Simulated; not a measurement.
# ZnS: field-gradient calculation

System: ZnS (F-43m, 2 atoms in the cell).
Method: DFT, LDA, plane-wave PAW, default files, scalar-relativistic, no spin polarisation.

It belongs to a series of runs on one base structure; here: functional LDA at the relaxed positions.

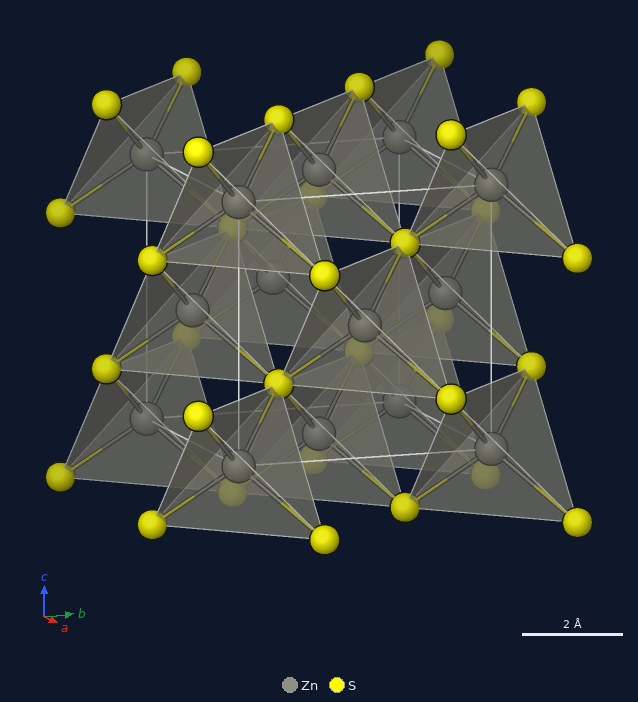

The structure as given in the input (polyhedral view of the cell 4 times as large as that of the calculation, set on its symmetry axes, seen slightly off an axis; polyhedra are completed across the faces of the cell).

**Input file**
```yaml
crystal:
  lattice:
    - [0.0, 2.70725, 2.70725]
    - [2.70725, 0.0, 2.70725]
    - [2.70725, 2.70725, 0.0]
  atoms:
    - { symbol: Zn, position: [0.0, 0.0, 0.0] }
    - { symbol: S, position: [0.25, 0.25, 0.25] }
kpoints:
  mp_grid: { grid: [14, 14, 14] }
scf:
  occupations: { method: fermi_dirac, width: 0.02 }
hamiltonian:
  xc: lda
  pseudopotentials: { kind: paw }
output:
  forces: true
  stress: true
  populations: true
  efg:
    quadrupole_moments_barn: { Zn: 0.122, S: -0.0694 }
    contact_densities: true
```

Hardware: 1 thread of Intel Xeon (Granite Rapids), 64 GiB of memory available, shared host.

Launch command:
```bash
dft run input.yaml --threads 1 --pin off --max-ram 3072MiB --backend cpu --events-out ev --progress --plain --runs-dir out
```

**The program's output**
```
Engine: dft, x86_64-unknown-linux-gnu
Pseudopotentials: kind: paw
Pseudopotential: Zn, paw, valence charge 12, recommended cutoff 420 eV (normal), Zn.paw
Pseudopotential: S, paw, valence charge 6, recommended cutoff 420 eV (normal), S.paw
Functional definition: SPW92
  exchange = slater_x
  correlation = pw_c
Crystal: 2 atoms, lattice volume = 39.684 Å³
Basis set: ecut = 420 eV, 749 PW (Γ)
Bands: 13, of which v1, the nominal top of the filled ones, is band 9 counted from 1 (8 counted from 0)
Symmetry: 24 space group operations
Space group: F-43m (ITA 216), of the structure as read, at distance tolerance 3.4e-5 Å
k-points: 104 of 2744 (time reversal used)
Non-local potential: Zn, projectors of the file, l = 0: 2, l = 1: 2, l = 2: 3, l = 3: 1
Non-local potential: S, projectors of the file, l = 0: 2, l = 1: 2, l = 2: 2
PAW form: soft (Blöchl's): semilocal exchange-correlation on the pseudo side does not see the compensation charge
PAW frozen core: Zn, regenerated for the run's functional, and the local potential with it (the file was generated under x = pbe(κ = 0.804, μ = 0.2195149727645171), c = pbe(β = 0.06672455060314922))
PAW frozen core: S, regenerated for the run's functional, and the local potential with it (the file was generated under x = pbe(κ = 0.804, μ = 0.2195149727645171), c = pbe(β = 0.06672455060314922))
PAW one-centre angular grid: Zn, 590 points (default); XC on 64 Gauss nodes
PAW one-centre angular grid: S, 110 points (default); XC on 64 Gauss nodes
Initial density: superposition of atomic densities (neutral atoms: chi_scale 0, normalization atom), corrected by the library's trained network
Initial wavefunctions: pseudopotential atomic-orbital guess
Functional: x = slater, c = lda
SCF iter   1: F=—  HF=-4117.404609 eV  |F-HF|=—  |Δ(HF+E_count)|=         —  Δρ=7.18e-3  dr2=2.01e-2  ethr=1.77e-3  ⟨swp⟩=5.7  Hψ=8205  notcnv=0
preconditioner: auto → none  [insulator: Δε(μ)=1.758 eV  Ē_g=12.084 eV  σ=0.020 eV  W_gap=1.00  n_scr=14 (ndim 8)  ℏωp=25.0 eV  f_vac=0.029  D(μ)=0.00/eV (n_scr^D=0)  ε∞_Penn≈5.3]
SCF iter   2: F=—  HF=-4117.398412 eV  |F-HF|=—  |Δ(HF+E_count)|=   6.20e-3  Δρ=2.39e-3  dr2=1.08e-3  ethr=1.12e-4  ⟨swp⟩=3.0  Hψ=3506  notcnv=0
SCF iter   3: F=—  HF=-4117.398111 eV  |F-HF|=—  |Δ(HF+E_count)|=   3.00e-4  Δρ=1.12e-3  dr2=2.36e-4  ethr=5.97e-6  ⟨swp⟩=2.0  Hψ=2282  notcnv=0
SCF iter   4: F=—  HF=-4117.398071 eV  |F-HF|=—  |Δ(HF+E_count)|=   3.98e-5  Δρ=3.49e-4  dr2=3.10e-5  ethr=1.31e-6  ⟨swp⟩=2.0  Hψ=1872  notcnv=0
SCF iter   5: F=—  HF=-4117.398054 eV  |F-HF|=—  |Δ(HF+E_count)|=   1.70e-5  Δρ=3.39e-5  dr2=5.08e-7  ethr=1.72e-7  ⟨swp⟩=2.0  Hψ=2184  notcnv=0
SCF iter   6: F=-4117.398054 eV  HF=-4117.398054 eV  |F-HF|=1.70e-8  |Δ(HF+E_count)|=   1.67e-7  Δρ=9.47e-6  dr2=1.81e-8  ethr=5.56e-10  ⟨swp⟩=5.2  Hψ=6402  notcnv=0
SCF 1 converged in 6 iterations: F = -4117.398054 eV  dr2 = 1.81e-8
  greatest PAW one-centre occupation: 0.984 electrons in one spin orbital (limit 2), on the Zn atom at site 0 (counted from 0), in its partial waves of l = 2
SCF converged after 6 iterations
Free energy (F): -4117.398054 eV
Harris-Foulkes:  -4117.398054 eV  (|F-HF|=1.70e-8)
Internal energy: -4117.398054 eV  (E = F + TS)
E sigma→0 (E₀):  -4117.398054 eV
Fermi energy:    6.362875 eV
--- Per-component energies (eV) ---
  E_band       = -2.758987
  E_kinetic    = 238.420158
  E_local      = -2049.637249  (includes V_loc(G=0)·N_el)
  E_nonlocal   = 646.415368
  E_hartree    = 853.558491
  E_xc         = -231.501268
  E_vxc        = -140.934910  (∫ρ·V_xc dr)
  E_paw        = -2325.414845  (= ΣΔE_a)
  E_vpaw       = -404.143088  (= ΣTr[D̂ρ^β])
  E_aug_tail   = -0.000352  (compensation charges beyond the density's cutoff)
  E_ewald      = -1250.948694
  E_core_change = 1.710339  (= ΣΔE_core)
  E_smearing   = -0.000000  (= −TS)
  E_closure    = 0.000000  (closes the sum)
  Σ components = -4117.398054   (vs F -4117.398054, Δ=0.00e0)
--- Forces (eV/Å), atoms counted from 1 ---
  atom   1  Zn     0.00000000    -0.00000000     0.00000000
  atom   2  S     -0.00000000     0.00000000    -0.00000000
  max |Σ_I F_I| component: 3.70e-17 eV/Å
--- Stress (GPa, compression-positive) ---
       -4.928601       0.000000       0.000000
        0.000000      -4.928601       0.000000
        0.000000       0.000000      -4.928601
  P = ⅓ Tr σ = -4.9286 GPa (-49.286 kbar)
--- PAW observables at the nuclei: V_zz in 10²¹ V/m², potentials from the cell's mean, atoms counted from 1 ---
  atom   1  Zn V_zz =    -0.000000   η = 0.0000   by run symmetry: forbidden   C_q = -0.0000 MHz
            electrostatic potential = -3941.397092 V   contact ρ = 165741.806196 e/Å³
  atom   2  S  V_zz =    -0.000000   η = 0.0000   by run symmetry: forbidden   C_q = +0.0000 MHz
            electrostatic potential = -1632.973142 V   contact ρ = 19602.092759 e/Å³
--- Band table (eV; the first three rows and the last of 104) ---
  k-point 0: bands = ["-7.6556", "-1.0303", "-1.0303", "-1.0303", "-0.5543", "-0.5543", "5.4309", "5.4309", "5.4309", "7.2635", "11.6555", "11.6555", "11.6555"]
  k-point 1: bands = ["-7.6162", "-1.0306", "-1.0233", "-1.0233", "-0.5551", "-0.5551", "4.9464", "5.3794", "5.3794", "7.6575", "11.5868", "11.7459", "11.7459"]
  k-point 2: bands = ["-7.5028", "-1.0267", "-1.0042", "-1.0042", "-0.5563", "-0.5563", "4.0227", "5.2416", "5.2416", "8.2612", "11.5534", "11.9707", "11.9707"]
  k-point 103: bands = ["-6.3930", "-0.9067", "-0.7602", "-0.6293", "-0.5665", "-0.1593", "0.7812", "2.6832", "2.7053", "10.7271", "11.1261", "13.3491", "13.6120"]
--- Löwdin populations: 2 sites ---
  site symbol       q [e]
     0     Zn     10.7451
     1      S      7.0481
  spilling = 0.011491 (of n_electrons = 18.000000)
```

**File populations.tsv**
```
# site	symbol	l	j	q
# orbitals = lowdin
# n_electrons = 18.000000
# spilling = 0.011491
0	Zn	0_4S	-	0.769911
0	Zn	2_3D	-	9.975155
1	S	0_3S	-	1.856343
1	S	1_3P	-	5.191760
```

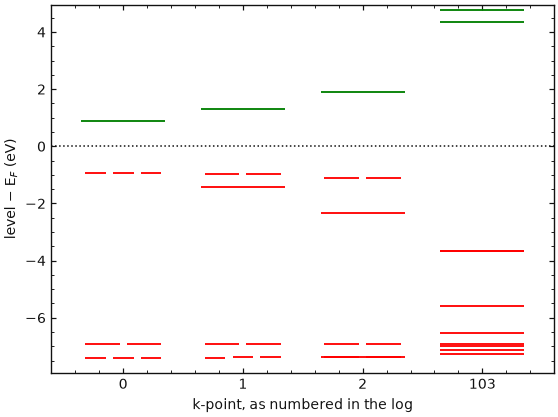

Kohn–Sham levels near the Fermi level (dotted) at the few k-points that the log prints; levels within 0.02 eV of each other stand side by side. Among these points the highest filled and lowest empty levels are 1.83 eV apart, which is the gap on the mesh.

**Key numbers**

| quantity | value |
| --- | --- |
| outcome | converged |
| space group (tolerance 0.01 Å) | F-43m (216) |
| electrons treated | 18 |
| free energy | −4117.3981 eV |
| Fermi energy | 6.363 eV |
| gap on the k-point mesh | 1.83 eV |
| pressure | −4.93 GPa |
| field gradient V_zz (10²¹ V/m²) | zero at all sites |
| largest force (length of the vector) | under 0.001 eV/Å |
| wall time | 4.3 s |
| peak memory | 0.42 GiB |
